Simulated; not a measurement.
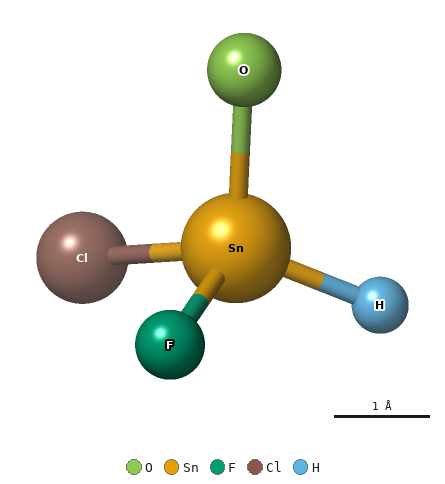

Fig. 1: The input geometry (ball-and-stick view, seen at a tilt). Sticks mark near contacts.

# Run report: SnHClOF, molecular dynamics (part 1 of 2)

The run: molecular dynamics of SnHClOF, multiplicity 2. Method and program: UKS revPBE-d3bjatm/def2-SVP.

The geometry comes from this level: PBE0-D4/def2-TZVP.

The input:
```yaml
crystal:
  periodic: [false, false, false]
  atoms:
    - {symbol: O, position_ang: [0.988620, 1.257592, 1.105420]}
    - {symbol: Sn, position_ang: [-0.037861, 0.084331, -0.100744]}
    - {symbol: F, position_ang: [1.227877, -0.923308, -1.103159]}
    - {symbol: Cl, position_ang: [-1.108718, -1.453938, 1.216183]}
    - {symbol: H, position_ang: [-1.020119, 0.961722, -1.159201]}
basis:
  gaussian: {orbitals: def2-SVP}
magnetization: {spin_polarized: true, initial_magnetization: 1}
hamiltonian: {xc: {name: revPBE}, dispersion: d3bjatm}
md: {timestep: 1 fs, n_steps: 50, ensemble: nvt_nose_hoover, temperature: 500, initial_velocities: maxwell_boltzmann, seed: 177}
```

Launched with:
```bash
dft run in.yaml --threads 4 --pin off --events-out ev --progress --plain --max-ram 10444MiB
```

Output:
```
Functional definition: revPBE
  name "revPBE"
  cite "Zhang & Yang, Phys. Rev. Lett. 80, 890 (1998) doi:10.1103/PhysRevLett.80.890"
  cite "Perdew, Burke & Ernzerhof, Phys. Rev. Lett. 77, 3865 (1996) doi:10.1103/PhysRevLett.77.3865"
  parameter kappa = 1.245
  parameter beta = 0.06672455060314922
  exchange = pbe_x(kappa = kappa, mu = beta*pi^2/3)
  correlation = pbe_c(beta = beta)
835 factors; their error is unknown
mean field evaluation 1: about -23103.0749 eV, gradient 6.0e1 eV
mean field evaluation 2: about -22852.0135 eV, gradient 1.6e2 eV
mean field evaluation 4: about -23092.5130 eV, gradient 8.2e1 eV
mean field evaluation 8: about -23123.0604 eV, gradient 1.7e0 eV
mean field evaluation 16: about -23123.1450 eV, gradient 1.5e-5 eV
mean field evaluation 32: about -23120.5670 eV, gradient 7.0e0 eV
mean field -23123.14503048 eV, -849.7599064395 hartree, gradient 6.4e-6 eV, S^2 0.753372; 5 other end points of the search recorded, 0 dependent functions left out
the calculation of the forces begins
reference -23123.14507616 eV, -849.7599081182 hartree; 29, 28 occupied and 48, 49 virtual orbitals, 835 factors
md step     0: t =     0.00 fs  T =   500.0 K  F+E_penalty+E_count = -23123.36635962 eV  E_kin = 0.193890 eV  conserved = -23123.17246962 eV  (227 SCF iters)
these checks for a lower state are left out or cut short: starts, cluster_reference, orbital_swaps, neighbouring_geometries, increment
835 factors; their error is unknown
mean field evaluation 64: about -23123.1338 eV, gradient 7.0e-6 eV
mean field -23123.13377084 eV, -849.7594926552 hartree, gradient 2.5e-7 eV, S^2 0.753365; 0 other end points of the search recorded, 0 dependent functions left out
the calculation of the forces begins
reference -23123.13381659 eV, -849.7594943366 hartree; 29, 28 occupied and 48, 49 virtual orbitals, 835 factors
md step     1: t =     1.00 fs  T =   471.8 K  F+E_penalty+E_count = -23123.35511315 eV  E_kin = 0.182954 eV  conserved = -23123.17215988 eV  (95 SCF iters, 3 dispersion substeps)
[... from here on the SCF iterations and repeated set-up lines of each step are left out, up to the last step ...]
md step     2: t =     2.00 fs  T =   451.2 K  F+E_penalty+E_count = -23123.34694294 eV  E_kin = 0.174976 eV  conserved = -23123.17196938 eV  (89 SCF iters, 3 dispersion substeps)
md step     3: t =     3.00 fs  T =   445.3 K  F+E_penalty+E_count = -23123.34467758 eV  E_kin = 0.172664 eV  conserved = -23123.17202133 eV  (52 SCF iters, 3 dispersion substeps)
md step     4: t =     4.00 fs  T =   452.1 K  F+E_penalty+E_count = -23123.34757987 eV  E_kin = 0.175331 eV  conserved = -23123.17226599 eV  (56 SCF iters, 3 dispersion substeps)
md step     5: t =     5.00 fs  T =   463.0 K  F+E_penalty+E_count = -23123.35204792 eV  E_kin = 0.179549 eV  conserved = -23123.17252865 eV  (55 SCF iters, 3 dispersion substeps)
md step     6: t =     6.00 fs  T =   468.1 K  F+E_penalty+E_count = -23123.35414917 eV  E_kin = 0.181538 eV  conserved = -23123.17265641 eV  (57 SCF iters, 3 dispersion substeps)
md step     7: t =     7.00 fs  T =   462.5 K  F+E_penalty+E_count = -23123.35191300 eV  E_kin = 0.179366 eV  conserved = -23123.17260994 eV  (57 SCF iters, 3 dispersion substeps)
md step     8: t =     8.00 fs  T =   447.8 K  F+E_penalty+E_count = -23123.34600177 eV  E_kin = 0.173639 eV  conserved = -23123.17244643 eV  (56 SCF iters, 3 dispersion substeps)
md step     9: t =     9.00 fs  T =   430.0 K  F+E_penalty+E_count = -23123.33890717 eV  E_kin = 0.166757 eV  conserved = -23123.17225661 eV  (55 SCF iters, 3 dispersion substeps)
md step    10: t =    10.00 fs  T =   416.7 K  F+E_penalty+E_count = -23123.33357306 eV  E_kin = 0.161590 eV  conserved = -23123.17211636 eV  (57 SCF iters, 3 dispersion substeps)
md step    11: t =    11.00 fs  T =   413.3 K  F+E_penalty+E_count = -23123.33219280 eV  E_kin = 0.160288 eV  conserved = -23123.17207006 eV  (57 SCF iters, 3 dispersion substeps)
md step    12: t =    12.00 fs  T =   421.8 K  F+E_penalty+E_count = -23123.33548082 eV  E_kin = 0.163552 eV  conserved = -23123.17213214 eV  (57 SCF iters, 3 dispersion substeps)
md step    13: t =    13.00 fs  T =   439.4 K  F+E_penalty+E_count = -23123.34243311 eV  E_kin = 0.170390 eV  conserved = -23123.17229047 eV  (58 SCF iters, 3 dispersion substeps)
md step    14: t =    14.00 fs  T =   459.9 K  F+E_penalty+E_count = -23123.35053998 eV  E_kin = 0.178333 eV  conserved = -23123.17250436 eV  (56 SCF iters, 3 dispersion substeps)
md step    15: t =    15.00 fs  T =   474.8 K  F+E_penalty+E_count = -23123.35647284 eV  E_kin = 0.184124 eV  conserved = -23123.17270110 eV  (58 SCF iters, 3 dispersion substeps)
md step    16: t =    16.00 fs  T =   476.8 K  F+E_penalty+E_count = -23123.35726187 eV  E_kin = 0.184885 eV  conserved = -23123.17278666 eV  (57 SCF iters, 3 dispersion substeps)
md step    17: t =    17.00 fs  T =   463.0 K  F+E_penalty+E_count = -23123.35175651 eV  E_kin = 0.179542 eV  conserved = -23123.17268458 eV  (55 SCF iters, 3 dispersion substeps)
md step    18: t =    18.00 fs  T =   438.0 K  F+E_penalty+E_count = -23123.34171981 eV  E_kin = 0.169844 eV  conserved = -23123.17240489 eV  (56 SCF iters, 3 dispersion substeps)
md step    19: t =    19.00 fs  T =   412.8 K  F+E_penalty+E_count = -23123.33156162 eV  E_kin = 0.160068 eV  conserved = -23123.17208382 eV  (54 SCF iters, 3 dispersion substeps)
md step    20: t =    20.00 fs  T =   399.5 K  F+E_penalty+E_count = -23123.32620225 eV  E_kin = 0.154932 eV  conserved = -23123.17192338 eV  (54 SCF iters, 3 dispersion substeps)
md step    21: t =    21.00 fs  T =   404.2 K  F+E_penalty+E_count = -23123.32805917 eV  E_kin = 0.156746 eV  conserved = -23123.17203560 eV  (62 SCF iters, 3 dispersion substeps)
md step    22: t =    22.00 fs  T =   422.6 K  F+E_penalty+E_count = -23123.33541291 eV  E_kin = 0.163870 eV  conserved = -23123.17234196 eV  (56 SCF iters, 3 dispersion substeps)
md step    23: t =    23.00 fs  T =   443.1 K  F+E_penalty+E_count = -23123.34357458 eV  E_kin = 0.171817 eV  conserved = -23123.17264289 eV  (55 SCF iters, 3 dispersion substeps)
md step    24: t =    24.00 fs  T =   454.0 K  F+E_penalty+E_count = -23123.34786294 eV  E_kin = 0.176065 eV  conserved = -23123.17277719 eV  (56 SCF iters, 3 dispersion substeps)
md step    25: t =    25.00 fs  T =   449.9 K  F+E_penalty+E_count = -23123.34608279 eV  E_kin = 0.174448 eV  conserved = -23123.17271106 eV  (56 SCF iters, 3 dispersion substeps)
md step    26: t =    26.00 fs  T =   432.7 K  F+E_penalty+E_count = -23123.33913815 eV  E_kin = 0.167801 eV  conserved = -23123.17251284 eV  (57 SCF iters, 3 dispersion substeps)
md step    27: t =    27.00 fs  T =   410.2 K  F+E_penalty+E_count = -23123.33006435 eV  E_kin = 0.159058 eV  conserved = -23123.17228154 eV  (56 SCF iters, 3 dispersion substeps)
md step    28: t =    28.00 fs  T =   391.4 K  F+E_penalty+E_count = -23123.32250146 eV  E_kin = 0.151779 eV  conserved = -23123.17209836 eV  (57 SCF iters, 3 dispersion substeps)
md step    29: t =    29.00 fs  T =   383.9 K  F+E_penalty+E_count = -23123.31938247 eV  E_kin = 0.148851 eV  conserved = -23123.17201133 eV  (86 SCF iters, 3 dispersion substeps)
md step    30: t =    30.00 fs  T =   391.1 K  F+E_penalty+E_count = -23123.32211833 eV  E_kin = 0.151670 eV  conserved = -23123.17203930 eV  (92 SCF iters, 3 dispersion substeps)
md step    31: t =    31.00 fs  T =   412.1 K  F+E_penalty+E_count = -23123.33026787 eV  E_kin = 0.159805 eV  conserved = -23123.17217547 eV  (96 SCF iters, 3 dispersion substeps)
md step    32: t =    32.00 fs  T =   441.2 K  F+E_penalty+E_count = -23123.34164103 eV  E_kin = 0.171103 eV  conserved = -23123.17238703 eV  (96 SCF iters, 3 dispersion substeps)
md step    33: t =    33.00 fs  T =   469.9 K  F+E_penalty+E_count = -23123.35284481 eV  E_kin = 0.182233 eV  conserved = -23123.17261029 eV  (96 SCF iters, 3 dispersion substeps)
md step    34: t =    34.00 fs  T =   489.2 K  F+E_penalty+E_count = -23123.36031479 eV  E_kin = 0.189718 eV  conserved = -23123.17275579 eV  (95 SCF iters, 3 dispersion substeps)
md step    35: t =    35.00 fs  T =   493.3 K  F+E_penalty+E_count = -23123.36171319 eV  E_kin = 0.191298 eV  conserved = -23123.17274015 eV  (93 SCF iters, 3 dispersion substeps)
md step    36: t =    36.00 fs  T =   482.6 K  F+E_penalty+E_count = -23123.35718166 eV  E_kin = 0.187128 eV  conserved = -23123.17254468 eV  (100 SCF iters, 3 dispersion substeps)
md step    37: t =    37.00 fs  T =   464.1 K  F+E_penalty+E_count = -23123.34957016 eV  E_kin = 0.179960 eV  conserved = -23123.17226409 eV  (98 SCF iters, 3 dispersion substeps)
md step    38: t =    38.00 fs  T =   448.0 K  F+E_penalty+E_count = -23123.34298787 eV  E_kin = 0.173728 eV  conserved = -23123.17207461 eV  (92 SCF iters, 3 dispersion substeps)
md step    39: t =    39.00 fs  T =   441.2 K  F+E_penalty+E_count = -23123.34021233 eV  E_kin = 0.171081 eV  conserved = -23123.17210561 eV  (97 SCF iters, 3 dispersion substeps)
md step    40: t =    40.00 fs  T =   442.6 K  F+E_penalty+E_count = -23123.34080440 eV  E_kin = 0.171615 eV  conserved = -23123.17232779 eV  (99 SCF iters, 3 dispersion substeps)
md step    41: t =    41.00 fs  T =   444.2 K  F+E_penalty+E_count = -23123.34150803 eV  E_kin = 0.172234 eV  conserved = -23123.17258187 eV  (96 SCF iters, 3 dispersion substeps)
md step    42: t =    42.00 fs  T =   436.6 K  F+E_penalty+E_count = -23123.33855033 eV  E_kin = 0.169318 eV  conserved = -23123.17271279 eV  (97 SCF iters, 3 dispersion substeps)
md step    43: t =    43.00 fs  T =   415.0 K  F+E_penalty+E_count = -23123.32994486 eV  E_kin = 0.160928 eV  conserved = -23123.17266925 eV  (105 SCF iters, 3 dispersion substeps)
md step    44: t =    44.00 fs  T =   380.8 K  F+E_penalty+E_count = -23123.31633047 eV  E_kin = 0.147650 eV  conserved = -23123.17249943 eV  (104 SCF iters, 3 dispersion substeps)
md step    45: t =    45.00 fs  T =   340.4 K  F+E_penalty+E_count = -23123.30031412 eV  E_kin = 0.132000 eV  conserved = -23123.17229156 eV  (102 SCF iters, 3 dispersion substeps)
md step    46: t =    46.00 fs  T =   302.1 K  F+E_penalty+E_count = -23123.28514239 eV  E_kin = 0.117146 eV  conserved = -23123.17212412 eV  (111 SCF iters, 3 dispersion substeps)
md step    47: t =    47.00 fs  T =   272.6 K  F+E_penalty+E_count = -23123.27346560 eV  E_kin = 0.105691 eV  conserved = -23123.17204570 eV  (108 SCF iters, 3 dispersion substeps)
md step    48: t =    48.00 fs  T =   255.0 K  F+E_penalty+E_count = -23123.26654092 eV  E_kin = 0.098878 eV  conserved = -23123.17207574 eV  (107 SCF iters, 3 dispersion substeps)
md step    49: t =    49.00 fs  T =   248.3 K  F+E_penalty+E_count = -23123.26391679 eV  E_kin = 0.096269 eV  conserved = -23123.17220543 eV  (104 SCF iters, 3 dispersion substeps)
these checks for a lower state are left out or cut short: starts, cluster_reference, orbital_swaps, neighbouring_geometries, increment
835 factors; their error is unknown
mean field -23123.05093119 eV, -849.7564483544 hartree, gradient 1.8e-8 eV, S^2 0.754083; 0 other end points of the search recorded, 0 dependent functions left out
the calculation of the forces begins
reference -23123.05097725 eV, -849.7564500470 hartree; 29, 28 occupied and 48, 49 virtual orbitals, 835 factors
835 factors; their error is unknown
mean field evaluation 736: about -23123.0501 eV, gradient 1.4e-1 eV
mean field evaluation 768: about -23123.0325 eV, gradient 1.3e0 eV
mean field evaluation 800: about -23123.0274 eV, gradient 1.4e0 eV
mean field -23123.05093119 eV, -849.7564483544 hartree, gradient 1.8e-8 eV, S^2 0.754083; 9 other end points of the search recorded, 0 dependent functions left out
the calculation of the forces begins
reference -23123.05097725 eV, -849.7564500470 hartree; 29, 28 occupied and 48, 49 virtual orbitals, 835 factors
md step    50: t =    50.00 fs  T =   247.3 K  F+E_penalty+E_count = -23123.26358396 eV  E_kin = 0.095899 eV  conserved = -23123.17239685 eV  (345 SCF iters, 3 dispersion substeps)
```

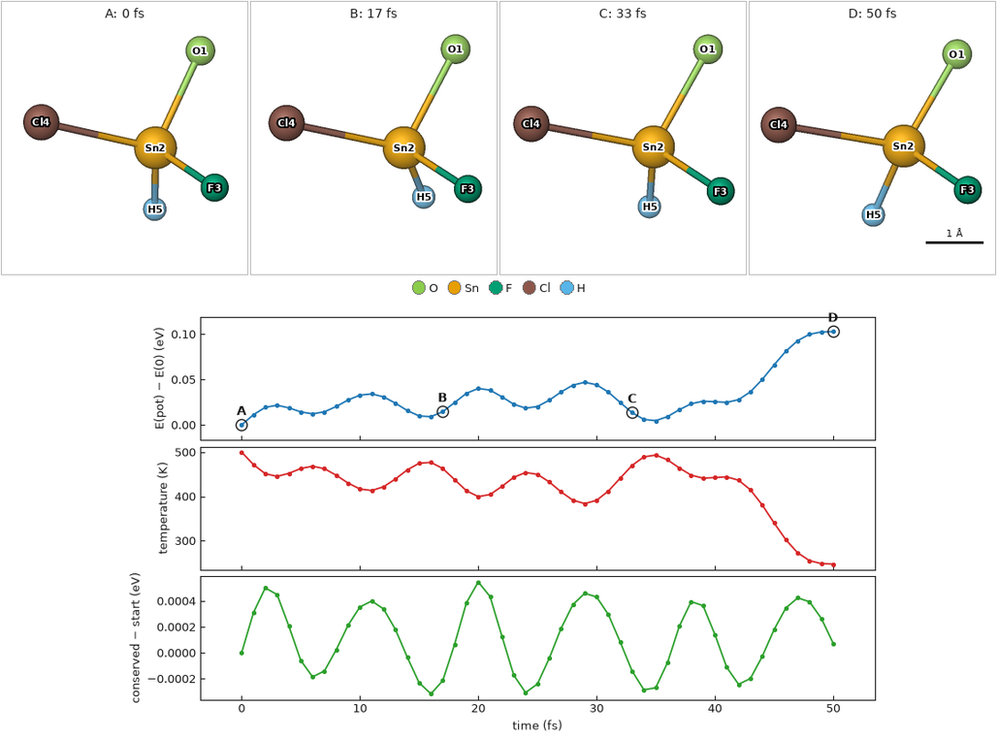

Fig. 2: Frames of the molecular dynamics (ball-and-stick, seen at a tilt) above the curves, on which the letters mark them. The trajectory kept here has 51 frames over 50 fs. The temperature starts at 500 K, ranges from 247 to 500 K and averages 399 K over the second half. The potential energy ends 0.103 eV above its first value. The conserved quantity stays within 0.00086 eV. After an unweighted best fit of the last frame on the first, the root-mean-square displacement is 0.22 Å.

```
Total energy: -23123.26363002 eV, -849.7642648920 hartree
Atom 0 at     1.058310     1.399458     0.969057 Å, force     0.261901     0.401249     0.339793 eV/Å
Atom 1 at    -0.006430     0.084284    -0.079134 Å, force    -1.871080    -0.849669     0.042624 eV/Å
Atom 2 at     1.272221    -0.848165    -1.194445 Å, force     0.335047    -0.267033    -0.204345 eV/Å
Atom 3 at    -1.258252    -1.547253     1.250473 Å, force     0.709231     0.478982    -0.273731 eV/Å
Atom 4 at    -1.404689     0.581080    -1.025189 Å, force     0.564901     0.236471     0.095660 eV/Å
Dipole moment:    -0.250993     0.341266    -0.194156 e Å
```

Trajectory as extended XYZ (Å, eV, eV/Å), 36 of the 51 frames kept, from step=0 to step=50:
```
5
Properties=species:S:1:pos:R:3:forces:R:3 step=0 time_fs=0.0 energy=-23123.36636 temperature=500.0
O     0.9886    1.2576    1.1054    0.5746   0.7174   0.7253
Sn   -0.0379    0.0843   -0.1007   -0.6970   0.5377  -0.2923
F     1.2279   -0.9233   -1.1032    0.9390  -0.7645  -0.7913
Cl   -1.1087   -1.4539    1.2162   -0.5390  -0.7106   0.6209
H    -1.0201    0.9617   -1.1592   -0.2776   0.2201  -0.2625
5
Properties=species:S:1:pos:R:3:forces:R:3 step=1 time_fs=1.0 energy=-23123.35511 temperature=471.8
O     0.9912    1.2622    1.1016    0.5556   0.6865   0.7087
Sn   -0.0378    0.0829   -0.1003   -0.6094   0.5388  -0.0788
F     1.2272   -0.9182   -1.1032    1.0069  -0.8377  -0.8434
Cl   -1.1108   -1.4548    1.2163   -0.5390  -0.6975   0.5951
H    -0.9820    0.9845   -1.1526   -0.4141   0.3099  -0.3816
5
Properties=species:S:1:pos:R:3:forces:R:3 step=3 time_fs=3.0 energy=-23123.34468 temperature=445.3
O     0.9973    1.2725    1.0952    0.4893   0.5958   0.6472
Sn   -0.0379    0.0803   -0.0995   -0.5588   0.6833   0.1409
F     1.2274   -0.9092   -1.1045    1.0892  -0.9408  -0.9109
Cl   -1.1153   -1.4570    1.2170   -0.5314  -0.6593   0.5364
H    -0.9183    1.0394   -1.1510   -0.4883   0.3210  -0.4136
5
Properties=species:S:1:pos:R:3:forces:R:3 step=4 time_fs=4.0 energy=-23123.34758 temperature=452.1
O     1.0008    1.2782    1.0926    0.4432   0.5377   0.6033
Sn   -0.0379    0.0791   -0.0990   -0.5898   0.8411   0.1344
F     1.2284   -0.9054   -1.1059    1.1005  -0.9678  -0.9238
Cl   -1.1178   -1.4583    1.2176   -0.5240  -0.6355   0.5045
H    -0.8934    1.0716   -1.1562   -0.4298   0.2245  -0.3184
5
Properties=species:S:1:pos:R:3:forces:R:3 step=6 time_fs=6.0 energy=-23123.35415 temperature=468.1
O     1.0087    1.2906    1.0885    0.3310   0.4012   0.4945
Sn   -0.0383    0.0768   -0.0981   -0.6647   1.2489  -0.0200
F     1.2319   -0.8993   -1.1100    1.0614  -0.9709  -0.9042
Cl   -1.1232   -1.4616    1.2192   -0.5018  -0.5806   0.4381
H    -0.8551    1.1410   -1.1744   -0.2259  -0.0986  -0.0084
```

Time and hardware: the run behind this (5 atoms in its input) took 1.9 min (wall time) on 4 threads of Arm Neoverse V2. The host was shared, and the program was a development build.
